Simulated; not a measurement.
# Ti: element swaps in one structure, part 2 of 3

Aim: put other elements on the sites of Ti (Ti → Ir; Ti → Zr), relax each crystal within the symmetry of the start, and see how size, gap and stability follow.

DFT PBEsol, scalar-relativistic, plane waves, PAW.

### 4 Rough relaxation on the coarse mesh (Ir)

input.yaml

```yaml
crystal:
  lattice:
    - [2.6595750792, 0.0, 0.0]
    - [-1.3297875396, 2.3032595819, 0.0]
    - [0.0, 0.0, 4.209741966]
  atoms:
    - { symbol: Ir, position: [0.3333333333, 0.6666666667, 0.25] }
    - { symbol: Ir, position: [0.6666666667, 0.3333333333, 0.75] }
basis:
  ecutwfc: 420
kpoints:
  mp_grid: { grid: [12, 12, 6] }
hamiltonian:
  xc: pbesol
scf:
  occupations: { method: gaussian, width: 0.1 }
output:
  forces: true
  stress: true
  eigenvalues: true
relax:
  adjacent_minimum: "off"
  f_tol: 0.05
  max_steps: 60
  cell: { stress_tol: 0.5 }
```

On the command line:

```console
dft run input.yaml --threads 1 --pin off --max-ram 2560MiB --backend cpu --events-out ev --progress --plain --runs-dir out
```

Output:

```text
Warning: RAYON_NUM_THREADS=1 ignored (pool sized by the plan → 1); use --threads N
Engine: dft, aarch64-unknown-linux-gnu
Pseudopotentials: kind: paw
Pseudopotential: Ir, paw, valence charge 17, recommended cutoff 420 eV (normal), Ir.paw
Functional definition: PBEsol
  exchange = pbesol_x
  correlation = pbesol_c
Crystal: 2 atoms, lattice volume = 25.788 Å³
Basis set: ecut = 420 eV, 537 PW (Γ), exchange–correlation on 36×36×60 points (8 copies of the dense FFT grid, shifted against one another)
Bands: 21, of which v1, the nominal top of the filled ones, is band 17 counted from 1 (16 counted from 0)
Symmetry: 24 space group operations
Space group: P63/mmc (ITA 194), of the structure as read, at distance tolerance 3.0e-5 Å
k-points: 76 of 864
Non-local potential: Ir, projectors of the file, l = 0: 3, l = 1: 2, l = 2: 2, l = 3: 1
PAW form: soft (Blöchl's): semilocal exchange-correlation on the pseudo side does not see the compensation charge
PAW frozen core: Ir, regenerated for the run's functional, and the local potential with it (the file was generated under x = pbe(κ = 0.804, μ = 0.2195149727645171), c = pbe(β = 0.06672455060314922))
PAW one-centre angular grid: Ir, 590 points (default); XC on 64 Gauss nodes
Initial density: superposition of atomic densities (neutral atoms: chi_scale 0, normalization atom), corrected by the library's trained network
Initial wavefunctions: pseudopotential atomic-orbital guess
Functional: x = pbesol(κ = 0.804, μ = 0.12345679012345678), c = pbesol(β = 0.046)
SCF iter   1: F=—  HF=-23597.599544 eV  |F-HF|=—  |Δ(HF+E_count)|=         —  Δρ=1.22e-2  dr2=1.55e-2  ethr=1.77e-3  ⟨swp⟩=5.0  Hψ=6432  notcnv=0
preconditioner: auto → none  [metal: Δε(μ)=0.039 eV  Ē_g=9.089 eV  σ=0.100 eV  W_gap=0.22  n_scr=8 (ndim 8)  ℏωp=31.0 eV  f_vac=0.000  D(μ)=2.05/eV (n_scr^D=22)  sad-step TF]
SCF iter   2: F=—  HF=-23597.598333 eV  |F-HF|=—  |Δ(HF+E_count)|=   1.21e-3  Δρ=6.87e-3  dr2=4.84e-3  ethr=4.57e-5  ⟨swp⟩=1.6  Hψ=2537  notcnv=0
SCF iter   3: F=—  HF=-23597.597751 eV  |F-HF|=—  |Δ(HF+E_count)|=   5.82e-4  Δρ=3.50e-4  dr2=1.67e-5  ethr=1.42e-5  ⟨swp⟩=2.0  Hψ=2210  notcnv=0
SCF iter   4: F=—  HF=-23597.597758 eV  |F-HF|=—  |Δ(HF+E_count)|=   6.19e-6  Δρ=8.16e-5  dr2=1.19e-6  ethr=4.90e-8  ⟨swp⟩=2.2  Hψ=2675  notcnv=0
iter 5 did not close the SCF: its close was put off for the readings that it lacked (scf_convergence_deferred on its scf_iter line)
SCF iter   5: F=-23597.597757 eV  HF=-23597.597757 eV  |F-HF|=4.55e-9  |Δ(HF+E_count)|=   3.85e-7  Δρ=8.61e-6  dr2=8.58e-9  ethr=3.51e-9  ⟨swp⟩=2.2  Hψ=2598  notcnv=0
SCF iter   6: F=-23597.597757 eV  HF=-23597.597757 eV  |F-HF|=7.28e-11  |Δ(HF+E_count)|=   1.88e-9  Δρ=1.12e-6  dr2=1.31e-10  ethr=2.52e-11  ⟨swp⟩=2.6  Hψ=5302  notcnv=0
SCF 1 converged in 6 iterations: F = -23597.597757 eV  dr2 = 1.31e-10
relax step   1: F+E_penalty+E_count = -23597.59775728 eV  Δ(F+E_penalty+E_count) = +0.000e0 eV  max|allowed force component| = 7.401e-17 eV/Å  Δτ_max = 0.0000 Å  P = +43.837 GPa  Ω = 25.788 Å³  (6 SCF iters, dr2 threshold 1.00e-7 eV, accepted)
Crystal: 2 atoms, lattice volume = 28.850 Å³
Basis set: ecut = 420 eV, 573 PW (Γ), exchange–correlation on 36×36×60 points (8 copies of the dense FFT grid, shifted against one another)
Initial density: handed on by an earlier stage of this run
Initial wavefunctions: those handed on with the density
iter 1 solved again at ethr=1.13e-5 eV; its pass at ethr=3.10e-3 eV (dr2=3.85e-3 eV) is discarded
SCF iter   1: F=—  HF=-23597.904123 eV  |F-HF|=—  |Δ(HF+E_count)|=         —  Δρ=5.47e-3  dr2=3.83e-3  ethr=1.13e-5  ⟨swp⟩=2.7  Hψ=9498  notcnv=0
preconditioner: auto → none  [metal: Δε(μ)=0.023 eV  Ē_g=7.894 eV  σ=0.100 eV  W_gap=0.13  n_scr=8 (ndim 8)  ℏωp=29.3 eV  f_vac=0.000  D(μ)=2.73/eV (n_scr^D=34)]
SCF iter   2: F=—  HF=-23597.904333 eV  |F-HF|=—  |Δ(HF+E_count)|=   2.10e-4  Δρ=2.50e-3  dr2=5.72e-4  ethr=1.13e-5  ⟨swp⟩=2.6  Hψ=2270  notcnv=0
SCF iter   3: F=—  HF=-23597.904572 eV  |F-HF|=—  |Δ(HF+E_count)|=   2.39e-4  Δρ=3.39e-4  dr2=2.13e-5  ethr=1.68e-6  ⟨swp⟩=1.5  Hψ=2005  notcnv=0
SCF iter   4: F=—  HF=-23597.904596 eV  |F-HF|=—  |Δ(HF+E_count)|=   2.37e-5  Δρ=4.32e-5  dr2=1.67e-7  ethr=6.28e-8  ⟨swp⟩=2.0  Hψ=2298  notcnv=0
iter 5 did not close the SCF: its close was put off for the readings that it lacked (scf_convergence_deferred on its scf_iter line)
SCF iter   5: F=-23597.904596 eV  HF=-23597.904596 eV  |F-HF|=1.82e-10  |Δ(HF+E_count)|=   9.96e-8  Δρ=4.58e-6  dr2=2.56e-9  ethr=4.90e-10  ⟨swp⟩=2.5  Hψ=2598  notcnv=0
SCF iter   6: F=-23597.904596 eV  HF=-23597.904596 eV  |F-HF|=7.64e-11  |Δ(HF+E_count)|=  2.07e-10  Δρ=6.90e-7  dr2=7.05e-11  ethr=7.53e-12  ⟨swp⟩=1.4  Hψ=4515  notcnv=0
SCF 2 converged in 6 iterations: F = -23597.904596 eV  dr2 = 7.05e-11
relax step   2: F+E_penalty+E_count = -23597.90459561 eV  Δ(F+E_penalty+E_count) = -3.068e-1 eV  max|allowed force component| = 7.864e-17 eV/Å  Δτ_max = 0.0000 Å  P = -7.885 GPa  Ω = 28.850 Å³  energy of the carried Pulay correction = -1.645e-3 eV  (6 SCF iters, dr2 threshold 2.00e-7 eV, accepted)
Crystal: 2 atoms, lattice volume = 28.332 Å³
Basis set: ecut = 420 eV, 549 PW (Γ), exchange–correlation on 36×36×60 points (8 copies of the dense FFT grid, shifted against one another)
iter 1 solved again at ethr=8.47e-7 eV; its pass at ethr=3.10e-3 eV (dr2=2.88e-4 eV) is discarded
SCF iter   1: F=—  HF=-23597.924233 eV  |F-HF|=—  |Δ(HF+E_count)|=         —  Δρ=1.36e-3  dr2=2.10e-4  ethr=8.47e-7  ⟨swp⟩=2.0  Hψ=9262  notcnv=0
preconditioner: auto → none  [metal: Δε(μ)=0.009 eV  Ē_g=8.070 eV  σ=0.100 eV  W_gap=0.05  n_scr=8 (ndim 8)  ℏωp=29.6 eV  f_vac=0.000  D(μ)=2.61/eV (n_scr^D=34)]
SCF iter   2: F=—  HF=-23597.924194 eV  |F-HF|=—  |Δ(HF+E_count)|=   3.86e-5  Δρ=5.92e-4  dr2=2.55e-5  ethr=6.19e-7  ⟨swp⟩=2.1  Hψ=2143  notcnv=0
SCF iter   3: F=—  HF=-23597.924216 eV  |F-HF|=—  |Δ(HF+E_count)|=   2.21e-5  Δρ=1.01e-4  dr2=1.09e-6  ethr=7.50e-8  ⟨swp⟩=1.0  Hψ=1608  notcnv=0
iter 4 did not close the SCF: its close was put off for the readings that it lacked (scf_convergence_deferred on its scf_iter line)
SCF iter   4: F=-23597.924216 eV  HF=-23597.924216 eV  |F-HF|=3.84e-9  |Δ(HF+E_count)|=   5.48e-8  Δρ=8.25e-6  dr2=4.06e-9  ethr=3.20e-9  ⟨swp⟩=2.2  Hψ=2425  notcnv=0
iter 5 did not close the SCF: its close was put off for the readings that it lacked (scf_convergence_deferred on its scf_iter line)
SCF iter   5: F=-23597.924216 eV  HF=-23597.924216 eV  |F-HF|=4.00e-11  |Δ(HF+E_count)|=   3.18e-9  Δρ=1.23e-6  dr2=1.10e-10  ethr=1.20e-11  ⟨swp⟩=2.0  Hψ=2399  notcnv=0
SCF iter   6: F=-23597.924216 eV  HF=-23597.924216 eV  |F-HF|=7.28e-12  |Δ(HF+E_count)|=  4.00e-11  Δρ=7.02e-8  dr2=4.10e-13  ethr=1.00e-12  ⟨swp⟩=1.0  Hψ=3496  notcnv=0
SCF 3 converged in 6 iterations: F = -23597.924216 eV  dr2 = 4.10e-13
relax step   3: F+E_penalty+E_count = -23597.92421644 eV  Δ(F+E_penalty+E_count) = -1.962e-2 eV  max|allowed force component| = 6.939e-17 eV/Å  Δτ_max = 0.0000 Å  P = -1.472 GPa  Ω = 28.332 Å³  energy of the carried Pulay correction = -1.390e-3 eV  (6 SCF iters, dr2 threshold 2.00e-7 eV, accepted)
Crystal: 2 atoms, lattice volume = 28.191 Å³
iter 1 solved again at ethr=1.61e-7 eV; its pass at ethr=3.10e-3 eV (dr2=5.46e-5 eV) is discarded
SCF iter   1: F=—  HF=-23597.926019 eV  |F-HF|=—  |Δ(HF+E_count)|=         —  Δρ=8.29e-4  dr2=5.06e-5  ethr=1.61e-7  ⟨swp⟩=2.4  Hψ=9046  notcnv=0
preconditioner: auto → none  [metal: Δε(μ)=0.010 eV  Ē_g=8.120 eV  σ=0.100 eV  W_gap=0.06  n_scr=8 (ndim 8)  ℏωp=29.7 eV  f_vac=0.000  D(μ)=2.51/eV (n_scr^D=34)]
SCF iter   2: F=—  HF=-23597.926024 eV  |F-HF|=—  |Δ(HF+E_count)|=   4.17e-6  Δρ=3.78e-4  dr2=8.94e-6  ethr=1.49e-7  ⟨swp⟩=1.1  Hψ=1600  notcnv=0
iter 3 did not close the SCF: its close was put off for the readings that it lacked (scf_convergence_deferred on its scf_iter line)
SCF iter   3: F=-23597.926022 eV  HF=-23597.926022 eV  |F-HF|=1.05e-7  |Δ(HF+E_count)|=   1.73e-6  Δρ=3.20e-5  dr2=1.59e-7  ethr=2.63e-8  ⟨swp⟩=1.1  Hψ=1615  notcnv=0
iter 4 did not close the SCF: its close was put off for the readings that it lacked (scf_convergence_deferred on its scf_iter line)
SCF iter   4: F=-23597.926022 eV  HF=-23597.926022 eV  |F-HF|=5.24e-10  |Δ(HF+E_count)|=   3.75e-8  Δρ=5.70e-6  dr2=1.78e-9  ethr=4.67e-10  ⟨swp⟩=2.6  Hψ=2840  notcnv=0
iter 5 did not close the SCF: its close was put off for the readings that it lacked (scf_convergence_deferred on its scf_iter line)
SCF iter   5: F=-23597.926022 eV  HF=-23597.926022 eV  |F-HF|=7.28e-12  |Δ(HF+E_count)|=  5.02e-10  Δρ=5.82e-7  dr2=2.23e-11  ethr=5.25e-12  ⟨swp⟩=1.8  Hψ=2261  notcnv=0
SCF iter   6: F=-23597.926022 eV  HF=-23597.926022 eV  |F-HF|=3.64e-12  |Δ(HF+E_count)|=  7.28e-12  Δρ=4.07e-8  dr2=1.65e-13  ethr=1.00e-12  ⟨swp⟩=1.0  Hψ=3496  notcnv=0
SCF 4 converged in 6 iterations: F = -23597.926022 eV  dr2 = 1.65e-13
relax step   4: F+E_penalty+E_count = -23597.92602177 eV  Δ(F+E_penalty+E_count) = -1.805e-3 eV  max|allowed force component| = 7.864e-17 eV/Å  Δτ_max = 0.0000 Å  P = +0.396 GPa  Ω = 28.191 Å³  energy of the carried Pulay correction = -1.323e-3 eV  (6 SCF iters, dr2 threshold 2.00e-7 eV, accepted)
Crystal: 2 atoms, lattice volume = 28.220 Å³
iter 1 solved again at ethr=1.40e-8 eV; its pass at ethr=3.10e-3 eV (dr2=4.75e-6 eV) is discarded
SCF iter   1: F=—  HF=-23597.926073 eV  |F-HF|=—  |Δ(HF+E_count)|=         —  Δρ=2.05e-4  dr2=3.30e-6  ethr=1.40e-8  ⟨swp⟩=3.1  Hψ=8376  notcnv=0
preconditioner: auto → none  [metal: Δε(μ)=0.016 eV  Ē_g=8.109 eV  σ=0.100 eV  W_gap=0.09  n_scr=8 (ndim 8)  ℏωp=29.7 eV  f_vac=0.000  D(μ)=2.49/eV (n_scr^D=34)]
SCF iter   2: F=—  HF=-23597.926087 eV  |F-HF|=—  |Δ(HF+E_count)|=   1.43e-5  Δρ=9.33e-5  dr2=5.69e-7  ethr=9.71e-9  ⟨swp⟩=1.1  Hψ=1602  notcnv=0
iter 3 did not close the SCF: its close was put off for the readings that it lacked (scf_convergence_deferred on its scf_iter line)
SCF iter   3: F=-23597.926087 eV  HF=-23597.926087 eV  |F-HF|=5.39e-9  |Δ(HF+E_count)|=   1.29e-7  Δρ=7.81e-6  dr2=8.88e-9  ethr=1.67e-9  ⟨swp⟩=1.0  Hψ=1617  notcnv=0
iter 4 did not close the SCF: its close was put off for the readings that it lacked (scf_convergence_deferred on its scf_iter line)
SCF iter   4: F=-23597.926087 eV  HF=-23597.926087 eV  |F-HF|=2.55e-11  |Δ(HF+E_count)|=   2.11e-9  Δρ=1.46e-6  dr2=1.31e-10  ethr=2.61e-11  ⟨swp⟩=2.3  Hψ=2671  notcnv=0
iter 5 did not close the SCF: its close was put off for the readings that it lacked (scf_convergence_deferred on its scf_iter line)
SCF iter   5: F=-23597.926087 eV  HF=-23597.926087 eV  |F-HF|=7.28e-12  |Δ(HF+E_count)|=  2.91e-11  Δρ=2.31e-7  dr2=4.01e-12  ethr=1.00e-12  ⟨swp⟩=1.0  Hψ=1596  notcnv=0
SCF iter   6: F=-23597.926087 eV  HF=-23597.926087 eV  |F-HF|=7.28e-12  |Δ(HF+E_count)|=  1.09e-11  Δρ=2.48e-8  dr2=7.46e-14  ethr=1.00e-12  ⟨swp⟩=1.0  Hψ=3496  notcnv=0
SCF 5 converged in 6 iterations: F = -23597.926087 eV  dr2 = 7.46e-14
relax step   5: F+E_penalty+E_count = -23597.92608731 eV  Δ(F+E_penalty+E_count) = -6.554e-5 eV  max|allowed force component| = 5.089e-17 eV/Å  Δτ_max = 0.0000 Å  P = -0.009 GPa  Ω = 28.220 Å³  energy of the carried Pulay correction = -1.339e-3 eV  (6 SCF iters, dr2 threshold 2.00e-7 eV, accepted)
Basis set: ecut = 420 eV, 549 PW (Γ), exchange–correlation on 40×40×60 points (8 copies of the dense FFT grid, shifted against one another)
Initial wavefunctions: pseudopotential atomic-orbital guess (no wavefunctions were taken with the density)
iter 1 solved again at ethr=1.90e-8 eV; its pass at ethr=3.10e-3 eV (dr2=6.47e-6 eV) is discarded
SCF iter   1: F=—  HF=-23597.926899 eV  |F-HF|=—  |Δ(HF+E_count)|=         —  Δρ=5.70e-4  dr2=3.09e-6  ethr=1.90e-8  ⟨swp⟩=3.0  Hψ=10474  notcnv=0
SCF iter   2: F=—  HF=-23597.926934 eV  |F-HF|=—  |Δ(HF+E_count)|=   3.48e-5  Δρ=2.84e-4  dr2=7.11e-7  ethr=9.08e-9  ⟨swp⟩=1.0  Hψ=1599  notcnv=0
SCF iter   3: F=—  HF=-23597.926942 eV  |F-HF|=—  |Δ(HF+E_count)|=   7.97e-6  Δρ=1.12e-5  dr2=1.00e-8  ethr=2.09e-9  ⟨swp⟩=1.0  Hψ=1596  notcnv=0
iter 4 did not close the SCF: its close was put off for the readings that it lacked (scf_convergence_deferred on its scf_iter line)
SCF iter   4: F=-23597.926942 eV  HF=-23597.926942 eV  |F-HF|=4.15e-10  |Δ(HF+E_count)|=   7.18e-9  Δρ=2.78e-6  dr2=2.81e-10  ethr=2.95e-11  ⟨swp⟩=2.0  Hψ=2857  notcnv=0
iter 5 did not close the SCF: its close was put off for the readings that it lacked (scf_convergence_deferred on its scf_iter line)
SCF iter   5: F=-23597.926942 eV  HF=-23597.926942 eV  |F-HF|=0.00e0  |Δ(HF+E_count)|=  4.22e-10  Δρ=2.93e-7  dr2=1.27e-12  ethr=1.00e-12  ⟨swp⟩=1.9  Hψ=2290  notcnv=0
SCF iter   6: F=-23597.926942 eV  HF=-23597.926942 eV  |F-HF|=0.00e0  |Δ(HF+E_count)|=  1.09e-11  Δρ=2.17e-8  dr2=1.72e-14  ethr=1.00e-12  ⟨swp⟩=1.0  Hψ=3496  notcnv=0
SCF 6 converged in 6 iterations: F = -23597.926942 eV  dr2 = 1.72e-14
relax step   6: F+E_penalty+E_count = -23597.92694221 eV  Δ(F+E_penalty+E_count) = -8.549e-4 eV  max|allowed force component| = 7.401e-17 eV/Å  Δτ_max = 0.0000 Å  P = -0.035 GPa  Ω = 28.220 Å³  stress off target by 3.51e-2 GPa  SCF on the basis re-selected at this cell (its energy is not comparable with the rows above)  (6 SCF iters)
basis re-selected at this cell: Δ(F+E_penalty+E_count) = -8.549e-4 eV, ΔP = -0.026 GPa vs the last step (what re-selecting the basis moved, of the pressure what is left beyond the Pulay correction that the steps carried, after the strain that the cell walked since its last selection, with what the two solves' SCF thresholds leave and, on support functions, any second-order correction that the steps lacked; it is no measure of the basis error at this ecutwfc). The dense FFT grid was sized anew with the basis: this SCF ran on 20×20×30 points, the steps before it on 18×18×30, so part of this shift can come from that change (see relax.cell in the input reference). This SCF's stress stands 3.51e-2 GPa from its target on what of the cell is left free (relax.cell.stress_tol is 5.00e-1 GPa) and its largest allowed force component is 7.40e-17 eV/Å (relax.f_tol is 5.00e-2 eV/Å): within both
SCF converged after 6 iterations
Free energy (F): -23597.926942 eV
Harris-Foulkes:  -23597.926942 eV  (|F-HF|=0.00e0)
Internal energy: -23597.914513 eV  (E = F + TS)
E sigma→0 (E₀):  -23597.920728 eV
Entropy (-TS):   -0.012429 eV (-6.214 meV/atom)
Fermi energy:    25.868992 eV
--- Per-component energies (eV) ---
  E_band       = -167.828607
  E_kinetic    = 1246.942743
  E_local      = -2127.220738  (includes V_loc(G=0)·N_el)
  E_nonlocal   = 151.667131
  E_hartree    = 814.740772
  E_xc         = -533.210907
  E_vxc        = -599.671259  (∫ρ·V_xc dr)
  E_paw        = -18177.472434  (= ΣΔE_a)
  E_vpaw       = -469.028136  (= ΣTr[D̂ρ^β])
  E_aug_tail   = 0.000104  (compensation charges beyond the density's cutoff)
  E_ewald      = -4973.891755
  E_core_change = 0.530570  (= ΣΔE_core)
  E_smearing   = -0.012429  (= −TS)
  E_closure    = 0.000000  (closes the sum)
  Σ components = -23597.926942   (vs F -23597.926942, Δ=0.00e0)
--- Forces (eV/Å), atoms counted from 1 ---
  atom   1  Ir     0.00000000     0.00000000     0.00000000
  atom   2  Ir     0.00000000    -0.00000000     0.00000000
  max |Σ_I F_I| component: 9.25e-18 eV/Å
--- Stress (GPa, compression-positive) ---
       -0.035068      -0.000000       0.000000
       -0.000000      -0.035068       0.000000
        0.000000       0.000000      -0.034117
  P = ⅓ Tr σ = -0.0348 GPa (-0.348 kbar)
--- Band table (eV; the first three rows and the last of 76) ---
  k-point 0: bands = ["-67.1442", "-67.0773", "-24.3971", "-23.7027", "-23.7027", "-23.5973", "-23.5900", "-23.5900", "14.5290", "17.5785", "21.8022", "21.9720", "21.9720", "22.6232", "22.6232", "23.5153", "23.5153", "24.8983", "26.1480", "26.1480", "32.8509"]
  k-point 1: bands = ["-67.1397", "-67.0818", "-24.3456", "-23.6952", "-23.6952", "-23.6530", "-23.5976", "-23.5976", "14.8388", "17.5875", "21.6640", "21.8613", "21.8613", "22.4723", "22.4723", "23.8669", "23.8669", "23.8679", "26.1277", "26.1277", "34.3351"]
  k-point 2: bands = ["-67.1275", "-67.0940", "-24.2034", "-23.8038", "-23.6746", "-23.6746", "-23.6183", "-23.6183", "15.6876", "17.4468", "21.3767", "21.7667", "21.7667", "22.1483", "22.1483", "22.2023", "24.6179", "24.6179", "25.9270", "25.9270", "37.3957"]
  k-point 75: bands = ["-67.0607", "-67.0607", "-24.2336", "-24.2336", "-24.0736", "-24.0736", "-23.7479", "-23.7479", "19.4826", "19.4826", "20.3280", "20.3280", "21.6415", "21.6415", "23.4021", "23.4021", "26.1920", "26.1920", "33.0485", "33.0485", "33.6637"]
--- Relaxed structure (5 steps of the walk, 5 accepted, 1 SCFs on fresh bases) ---
  F+E_penalty+E_count = -23597.92694221 eV   max|allowed force component| = 7.401e-17 eV/Å   (the final SCF, on the basis selected at the relaxed cell)
  cell:  # Å, volume = 28.2200 Å³
    - [2.7122748924773408, -9.246582786948822e-34, 0.0]
    - [-1.3561374462386704, 2.348898958932084, 0.0]
    - [0.0, 0.0, 4.429545458498126]
  atoms:
    - { symbol: Ir, position: [0.3333333333333333, 0.6666666666666666, 0.25] }
    - { symbol: Ir, position: [0.6666666666666666, 0.3333333333333333, 0.7500000000000001] }
```

It took 14 s on 1 thread of Arm Neoverse V1, shared host; peak memory 0.32 GiB.

The steps of the relaxation:

| step | E - E(step 1) (eV/cell) | largest force component (eV/Å) | pressure (GPa) | volume (Å³) |
| --- | --- | --- | --- | --- |
| 1 | 0.0000 | 0.0000 | 43.84 | 25.79 |
| 2 | -0.3068 | 0.0000 | -7.88 | 28.85 |
| 3 | -0.3265 | 0.0000 | -1.47 | 28.33 |
| 4 | -0.3283 | 0.0000 | 0.40 | 28.19 |
| 5 | -0.3283 | 0.0000 | -0.01 | 28.22 |
| 6 | -0.3292 | 0.0000 | -0.03 | 28.22 |

Step 1 is the start. Step 6 repeats the geometry before it on a plane-wave basis chosen anew for that cell, so its energy need not be comparable with the rows above.

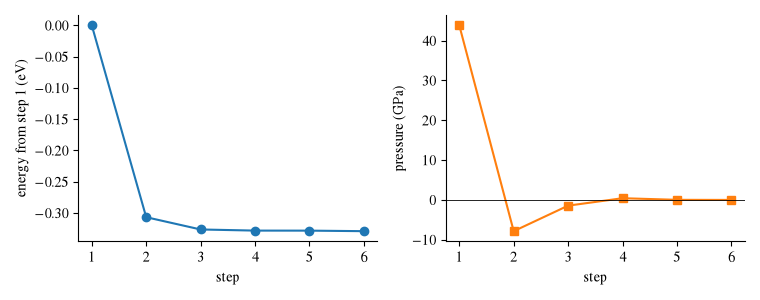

Energy and pressure along the relaxation.

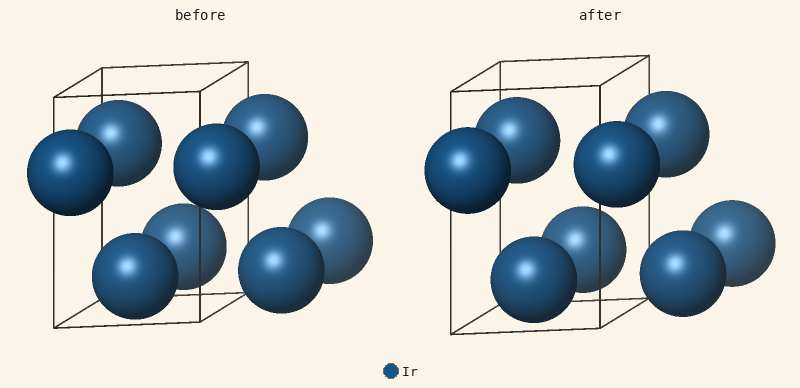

The structure before (left) and after (right) the relaxation, drawn at the same scale.

|  | before | after | change |
| --- | --- | --- | --- |
| a (Å) | 2.660 | 2.712 | +2.0 % |
| b (Å) | 2.660 | 2.712 | +2.0 % |
| c (Å) | 4.210 | 4.430 | +5.2 % |
| volume (Å³/atom) | 12.89 | 14.11 | +9.4 % |
| shortest distance (Å) | 2.605 | 2.712 | +4.1 % |
| space group (0.01 Å) | P6_3/mmc | P6_3/mmc | same |

Forces and stress were held to the start's 24 operations: a distortion of lower symmetry was not tested.

[end of part 2 of 3]
